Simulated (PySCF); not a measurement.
C2H4Si: GW calculation

- system: C2H4Si (Si(CCH)H3)
- method: EVGW (BP86)/pc-0, RKS (PySCF 2.14.0)

The geometry comes from this level: GFN2-xTB.

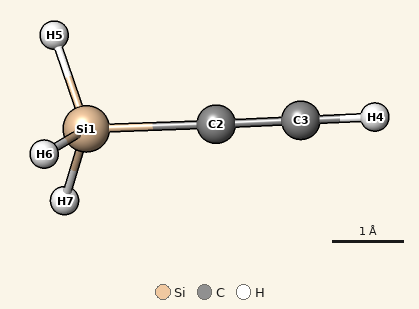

*The structure (ball-and-stick view, seen at a tilt; atoms are numbered from 1 in the order of the input).*

Bond lengths as drawn: C–C 1.20 Å, C–H 1.05 Å, C–Si 1.85 Å and H–Si 1.46 Å.

### The input (job.py)
```python
from pyscf import gto, dft
from pyscf.gw.evgw import EVGW

mol = gto.M(
    atom='''
Si  -0.001310   0.003080  -1.091050
C   -0.008950   0.001360   0.757280
C    0.000000  -0.004760   1.959370
H    0.006250  -0.009300   3.011790
H    1.393830   0.007600  -1.537640
H   -0.698780   1.206490  -1.549220
H   -0.691030  -1.204480  -1.550540
''',
    verbose=4,
    max_memory=1860,
    spin=0,
    basis='pc-0',
)

calc0 = dft.RKS(mol)
calc0.xc = 'bp86'
calc0.kernel()

e_tot = calc0.e_tot
print('E(%s) = %.9f' % ('BP86', e_tot))

nocc = mol.nelec[0]
orbs = list(range(max(0, nocc - 4), min(mol.nao, nocc + 4)))
mygw = EVGW(calc0)
mygw.kernel()
print('orbital   mean field (eV)   quasiparticle (eV)')
for p in orbs:
    print('%4d %12.4f %12.4f' % (p + 1, calc0.mo_energy[p] * 27.211386, mygw.mo_energy[p] * 27.211386))
```

Machine: 1 thread of Arm Neoverse V2, 128 GiB of memory available, shared host.

Command:
```bash
OMP_NUM_THREADS=1 python job.py
```

### The program's output
```
PySCF version 2.14.0

[INPUT] num. atoms = 7
[INPUT] num. electrons = 30
[INPUT] charge = 0
[INPUT] spin (= nelec alpha-beta = 2S) = 0
[INPUT] symmetry False subgroup None
[INPUT] Mole.unit = angstrom
[INPUT] Symbol           X                Y                Z      unit          X                Y                Z       unit  Magmom
[INPUT]  1 Si    -0.001310000000   0.003080000000  -1.091050000000 AA   -0.002475541223   0.005820356464  -2.061785688207 Bohr   0.0
[INPUT]  2 C     -0.008950000000   0.001360000000   0.757280000000 AA   -0.016913048815   0.002570027529   1.431051799611 Bohr   0.0
[INPUT]  3 C      0.000000000000  -0.004760000000   1.959370000000 AA    0.000000000000  -0.008995096353   3.702672676689 Bohr   0.0
[INPUT]  4 H      0.006250000000  -0.009300000000   3.011790000000 AA    0.011810788279  -0.017574452958   5.691458244704 Bohr   0.0
[INPUT]  5 H      1.393830000000   0.007600000000  -1.537640000000 AA    2.633956964203   0.014361918547  -2.905718478176 Bohr   0.0
[INPUT]  6 H     -0.698780000000   1.206490000000  -1.549220000000 AA   -1.320502821324   2.279935672027  -2.927601506699 Bohr   0.0
[INPUT]  7 H     -0.691030000000  -1.204480000000  -1.550540000000 AA   -1.305857443858  -2.276137322516  -2.930095945183 Bohr   0.0

nuclear repulsion = 82.9299125301172
number of shells = 10
number of NR pGTOs = 66
number of NR cGTOs = 39
basis = pc-0
ecp = {}

******** <class 'pyscf.dft.rks.RKS'> ********
method = RKS
initial guess = minao
damping factor = 0
level_shift factor = 0
DIIS = <class 'pyscf.scf.diis.CDIIS'>
diis_start_cycle = 1
diis_space = 8
diis_damp = 0
SCF conv_tol = 1e-09
SCF conv_tol_grad = None
SCF max_cycles = 50
direct_scf = True
direct_scf_tol = 1e-13
XC library pyscf.dft.libxc version 7.0.0
    S. Lehtola, C. Steigemann, M. J.T. Oliveira, and M. A.L. Marques.,  SoftwareX 7, 1–5 (2018)
XC functionals = bp86
    A. D. Becke.,  Phys. Rev. A 38, 3098 (1988)
    J. P. Perdew.,  Phys. Rev. B 33, 8822 (1986)
radial grids:
    Treutler-Ahlrichs [JCP 102, 346 (1995); DOI:10.1063/1.469408] (M4) radial grids

becke partition: Becke, JCP 88, 2547 (1988); DOI:10.1063/1.454033
pruning grids: <function nwchem_prune>
grids dens level: 3
symmetrized grids: False
atomic radii adjust function: <function treutler_atomic_radii_adjust>
small_rho_cutoff = 0
Set gradient conv threshold to 3.16228e-05
Initial guess from minao.
tot grids = 86648
init E= -367.717453790558
  HOMO = -0.344900030979128  LUMO = -0.0881862661378706  gap/eV = 6.98554
cycle= 1 E= -367.682019403776  delta_E= 0.0354  |g|= 0.328  |ddm|= 2.94
  HOMO = -0.203797779041216  LUMO = 0.010068631972158  gap/eV = 5.81960
cycle= 2 E= -367.663037674519  delta_E= 0.019  |g|= 0.406  |ddm|= 0.902
  HOMO = -0.263759051422891  LUMO = -0.0196472624462822  gap/eV = 6.64262
cycle= 3 E= -367.700884608249  delta_E= -0.0378  |g|=  0.2  |ddm|= 0.576
  HOMO = -0.269392002121155  LUMO = -0.0236185607714807  gap/eV = 6.68784
cycle= 4 E= -367.711183418507  delta_E= -0.0103  |g|= 0.0403  |ddm|= 0.197
  HOMO = -0.266197750400359  LUMO = -0.0219007711760881  gap/eV = 6.64766
cycle= 5 E= -367.711657879677  delta_E= -0.000474  |g|= 0.00368  |ddm|= 0.0448
  HOMO = -0.26673926033487  LUMO = -0.0222821410115677  gap/eV = 6.65202
cycle= 6 E= -367.711663437063  delta_E= -5.56e-06  |g|= 0.000635  |ddm|= 0.00681
  HOMO = -0.266658142344219  LUMO = -0.0222020515302116  gap/eV = 6.65199
cycle= 7 E= -367.711663571856  delta_E= -1.35e-07  |g|= 0.000107  |ddm|= 0.00129
  HOMO = -0.266650922952309  LUMO = -0.022199920726486  gap/eV = 6.65185
cycle= 8 E= -367.711663570902  delta_E= 9.53e-10  |g|= 1.05e-05  |ddm|= 0.000179
  HOMO = -0.266650338781459  LUMO = -0.0221998445667833  gap/eV = 6.65184
Extra cycle  E= -367.711663570689  delta_E= 2.13e-10  |g|= 3.04e-05  |ddm|= 3.62e-05
converged SCF energy = -367.711663570689
E(BP86) = -367.711663571
ETB for Si: l = 0, exps = 0.3355 * 2^n , n = 0..15
ETB for Si: l = 1, exps = 0.29334116656207665 * 2^n , n = 0..12
ETB for Si: l = 2, exps = 0.25648 * 2^n , n = 0..9
ETB for C: l = 0, exps = 0.59982 * 2^n , n = 0..10
ETB for C: l = 1, exps = 0.47607560870097093 * 2^n , n = 0..7
ETB for C: l = 2, exps = 0.37786 * 2^n , n = 0..4
ETB for H: l = 0, exps = 0.27338 * 2^n , n = 0..5

WARN: Even tempered Gaussians are generated as DF auxbasis for  Si C H

******** <class 'pyscf.gw.evgw.EVGW'> ********
method = EVGW
GW nocc = 15, nvir = 24
density-fitting for exchange = False
outcore for self-energy= False
broadening parameter = 5.000e-03
number of grids = 100
analytic continuation method = pade
imaginary frequency cutoff = 5.0
Pade points = 18
Pade step ratio = 0.667
QPE max iter = 100
QPE tolerance = 1.0e-06
evGW0 = False
max cycle = 30
convergence tolerance = 1.000e-07
DIIS space = 10
DISS file = None

Starting get_sigma_diag main loop with 100 frequency points.
   0    1    2    3    4    5    6    7    8    9   10   11
  12   13   14   15   16   17   18   19   20   21   22   23
  24   25   26   27   28   29   30   31   32   33   34   35
  36   37   38   39   40   41   42   43   44   45   46   47
  48   49   50   51   52   53   54   55   56   57   58   59
  60   61   62   63   64   65   66   67   68   69   70   71
  72   73   74   75   76   77   78   79   80   81   82   83
  84   85   86   87   88   89   90   91   92   93   94   95
  96   97   98   99
Finished get_sigma_diag main loop.
EVGW cycle= 1  |delta G|= 0.0179
Starting get_sigma_diag main loop with 100 frequency points.
   0    1    2    3    4    5    6    7    8    9   10   11
  12   13   14   15   16   17   18   19   20   21   22   23
  24   25   26   27   28   29   30   31   32   33   34   35
  36   37   38   39   40   41   42   43   44   45   46   47
  48   49   50   51   52   53   54   55   56   57   58   59
  60   61   62   63   64   65   66   67   68   69   70   71
  72   73   74   75   76   77   78   79   80   81   82   83
  84   85   86   87   88   89   90   91   92   93   94   95
  96   97   98   99
Finished get_sigma_diag main loop.
EVGW cycle= 2  |delta G|= 0.00248
Starting get_sigma_diag main loop with 100 frequency points.
   0    1    2    3    4    5    6    7    8    9   10   11
  12   13   14   15   16   17   18   19   20   21   22   23
  24   25   26   27   28   29   30   31   32   33   34   35
  36   37   38   39   40   41   42   43   44   45   46   47
  48   49   50   51   52   53   54   55   56   57   58   59
  60   61   62   63   64   65   66   67   68   69   70   71
  72   73   74   75   76   77   78   79   80   81   82   83
  84   85   86   87   88   89   90   91   92   93   94   95
  96   97   98   99
Finished get_sigma_diag main loop.
EVGW cycle= 3  |delta G|= 0.000137
Starting get_sigma_diag main loop with 100 frequency points.
   0    1    2    3    4    5    6    7    8    9   10   11
  12   13   14   15   16   17   18   19   20   21   22   23
  24   25   26   27   28   29   30   31   32   33   34   35
  36   37   38   39   40   41   42   43   44   45   46   47
  48   49   50   51   52   53   54   55   56   57   58   59
  60   61   62   63   64   65   66   67   68   69   70   71
  72   73   74   75   76   77   78   79   80   81   82   83
  84   85   86   87   88   89   90   91   92   93   94   95
  96   97   98   99
Finished get_sigma_diag main loop.
EVGW cycle= 4  |delta G|= 4.05e-05
Starting get_sigma_diag main loop with 100 frequency points.
   0    1    2    3    4    5    6    7    8    9   10   11
  12   13   14   15   16   17   18   19   20   21   22   23
  24   25   26   27   28   29   30   31   32   33   34   35
  36   37   38   39   40   41   42   43   44   45   46   47
  48   49   50   51   52   53   54   55   56   57   58   59
  60   61   62   63   64   65   66   67   68   69   70   71
  72   73   74   75   76   77   78   79   80   81   82   83
  84   85   86   87   88   89   90   91   92   93   94   95
  96   97   98   99
Finished get_sigma_diag main loop.
EVGW cycle= 5  |delta G|= 1.9e-05
Starting get_sigma_diag main loop with 100 frequency points.
   0    1    2    3    4    5    6    7    8    9   10   11
  12   13   14   15   16   17   18   19   20   21   22   23
  24   25   26   27   28   29   30   31   32   33   34   35
  36   37   38   39   40   41   42   43   44   45   46   47
  48   49   50   51   52   53   54   55   56   57   58   59
  60   61   62   63   64   65   66   67   68   69   70   71
  72   73   74   75   76   77   78   79   80   81   82   83
  84   85   86   87   88   89   90   91   92   93   94   95
  96   97   98   99
Finished get_sigma_diag main loop.
EVGW cycle= 6  |delta G|= 1.61e-06
Starting get_sigma_diag main loop with 100 frequency points.
   0    1    2    3    4    5    6    7    8    9   10   11
  12   13   14   15   16   17   18   19   20   21   22   23
  24   25   26   27   28   29   30   31   32   33   34   35
  36   37   38   39   40   41   42   43   44   45   46   47
  48   49   50   51   52   53   54   55   56   57   58   59
  60   61   62   63   64   65   66   67   68   69   70   71
  72   73   74   75   76   77   78   79   80   81   82   83
  84   85   86   87   88   89   90   91   92   93   94   95
  96   97   98   99
Finished get_sigma_diag main loop.
EVGW cycle= 7  |delta G|= 5.25e-06
Starting get_sigma_diag main loop with 100 frequency points.
   0    1    2    3    4    5    6    7    8    9   10   11
  12   13   14   15   16   17   18   19   20   21   22   23
  24   25   26   27   28   29   30   31   32   33   34   35
  36   37   38   39   40   41   42   43   44   45   46   47
  48   49   50   51   52   53   54   55   56   57   58   59
  60   61   62   63   64   65   66   67   68   69   70   71
  72   73   74   75   76   77   78   79   80   81   82   83
  84   85   86   87   88   89   90   91   92   93   94   95
  96   97   98   99
Finished get_sigma_diag main loop.
EVGW cycle= 8  |delta G|= 2.58e-07
Starting get_sigma_diag main loop with 100 frequency points.
   0    1    2    3    4    5    6    7    8    9   10   11
  12   13   14   15   16   17   18   19   20   21   22   23
  24   25   26   27   28   29   30   31   32   33   34   35
  36   37   38   39   40   41   42   43   44   45   46   47
  48   49   50   51   52   53   54   55   56   57   58   59
  60   61   62   63   64   65   66   67   68   69   70   71
  72   73   74   75   76   77   78   79   80   81   82   83
  84   85   86   87   88   89   90   91   92   93   94   95
  96   97   98   99
Finished get_sigma_diag main loop.
EVGW cycle= 9  |delta G|= 7.74e-06
Starting get_sigma_diag main loop with 100 frequency points.
   0    1    2    3    4    5    6    7    8    9   10   11
  12   13   14   15   16   17   18   19   20   21   22   23
  24   25   26   27   28   29   30   31   32   33   34   35
  36   37   38   39   40   41   42   43   44   45   46   47
  48   49   50   51   52   53   54   55   56   57   58   59
  60   61   62   63   64   65   66   67   68   69   70   71
  72   73   74   75   76   77   78   79   80   81   82   83
  84   85   86   87   88   89   90   91   92   93   94   95
  96   97   98   99
Finished get_sigma_diag main loop.
EVGW cycle= 10  |delta G|= 2.58e-06
Starting get_sigma_diag main loop with 100 frequency points.
   0    1    2    3    4    5    6    7    8    9   10   11
  12   13   14   15   16   17   18   19   20   21   22   23
  24   25   26   27   28   29   30   31   32   33   34   35
  36   37   38   39   40   41   42   43   44   45   46   47
  48   49   50   51   52   53   54   55   56   57   58   59
  60   61   62   63   64   65   66   67   68   69   70   71
  72   73   74   75   76   77   78   79   80   81   82   83
  84   85   86   87   88   89   90   91   92   93   94   95
  96   97   98   99
Finished get_sigma_diag main loop.
EVGW cycle= 11  |delta G|= 1.71e-07
Starting get_sigma_diag main loop with 100 frequency points.
   0    1    2    3    4    5    6    7    8    9   10   11
  12   13   14   15   16   17   18   19   20   21   22   23
  24   25   26   27   28   29   30   31   32   33   34   35
  36   37   38   39   40   41   42   43   44   45   46   47
  48   49   50   51   52   53   54   55   56   57   58   59
  60   61   62   63   64   65   66   67   68   69   70   71
  72   73   74   75   76   77   78   79   80   81   82   83
  84   85   86   87   88   89   90   91   92   93   94   95
  96   97   98   99
Finished get_sigma_diag main loop.
EVGW cycle= 12  |delta G|= 1.89e-06
Starting get_sigma_diag main loop with 100 frequency points.
   0    1    2    3    4    5    6    7    8    9   10   11
  12   13   14   15   16   17   18   19   20   21   22   23
  24   25   26   27   28   29   30   31   32   33   34   35
  36   37   38   39   40   41   42   43   44   45   46   47
  48   49   50   51   52   53   54   55   56   57   58   59
  60   61   62   63   64   65   66   67   68   69   70   71
  72   73   74   75   76   77   78   79   80   81   82   83
  84   85   86   87   88   89   90   91   92   93   94   95
  96   97   98   99
Finished get_sigma_diag main loop.
EVGW cycle= 13  |delta G|= 3.08e-06
Starting get_sigma_diag main loop with 100 frequency points.
   0    1    2    3    4    5    6    7    8    9   10   11
  12   13   14   15   16   17   18   19   20   21   22   23
  24   25   26   27   28   29   30   31   32   33   34   35
  36   37   38   39   40   41   42   43   44   45   46   47
  48   49   50   51   52   53   54   55   56   57   58   59
  60   61   62   63   64   65   66   67   68   69   70   71
  72   73   74   75   76   77   78   79   80   81   82   83
  84   85   86   87   88   89   90   91   92   93   94   95
  96   97   98   99
Finished get_sigma_diag main loop.
EVGW cycle= 14  |delta G|= 7.15e-07
Starting get_sigma_diag main loop with 100 frequency points.
   0    1    2    3    4    5    6    7    8    9   10   11
  12   13   14   15   16   17   18   19   20   21   22   23
  24   25   26   27   28   29   30   31   32   33   34   35
  36   37   38   39   40   41   42   43   44   45   46   47
  48   49   50   51   52   53   54   55   56   57   58   59
  60   61   62   63   64   65   66   67   68   69   70   71
  72   73   74   75   76   77   78   79   80   81   82   83
  84   85   86   87   88   89   90   91   92   93   94   95
  96   97   98   99
Finished get_sigma_diag main loop.
EVGW cycle= 15  |delta G|= 1.3e-06
Starting get_sigma_diag main loop with 100 frequency points.
   0    1    2    3    4    5    6    7    8    9   10   11
  12   13   14   15   16   17   18   19   20   21   22   23
  24   25   26   27   28   29   30   31   32   33   34   35
  36   37   38   39   40   41   42   43   44   45   46   47
  48   49   50   51   52   53   54   55   56   57   58   59
  60   61   62   63   64   65   66   67   68   69   70   71
  72   73   74   75   76   77   78   79   80   81   82   83
  84   85   86   87   88   89   90   91   92   93   94   95
  96   97   98   99
Finished get_sigma_diag main loop.
EVGW cycle= 16  |delta G|= 2.42e-08
orbital   mean field (eV)   quasiparticle (eV)
  12      -9.3863     -12.7949
  13      -9.3854     -12.7941
  14      -7.2570     -10.5314
  15      -7.2559     -10.5307
  16      -0.6041       4.1855
  17      -0.6033       4.1871
  18       0.5219       4.7735
  19       1.4423       5.9701
```

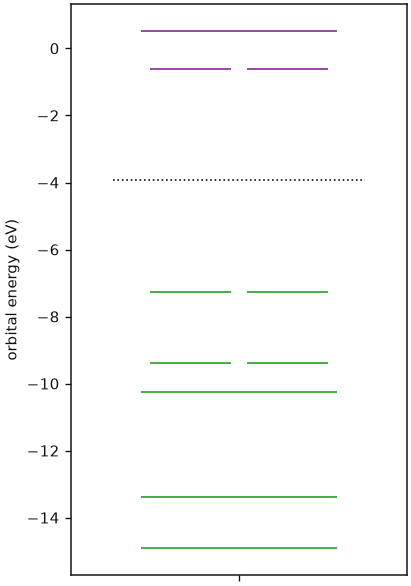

*Orbital energies near the frontier (SCF reference); the dotted line parts filled from empty levels, and levels within 0.02 eV of each other stand side by side.*

Highest filled −7.26 eV, lowest empty −0.60 eV, 6.66 eV apart.

### Key numbers

| quantity | value |
| --- | --- |
| outcome | converged |
| total energy | −367.711664 hartree |
| basis functions | 39 |
| HOMO of the SCF reference | −7.26 eV |
| LUMO of the SCF reference | −0.60 eV |
| wall time | 27 s |
| peak memory | 0.22 GiB |
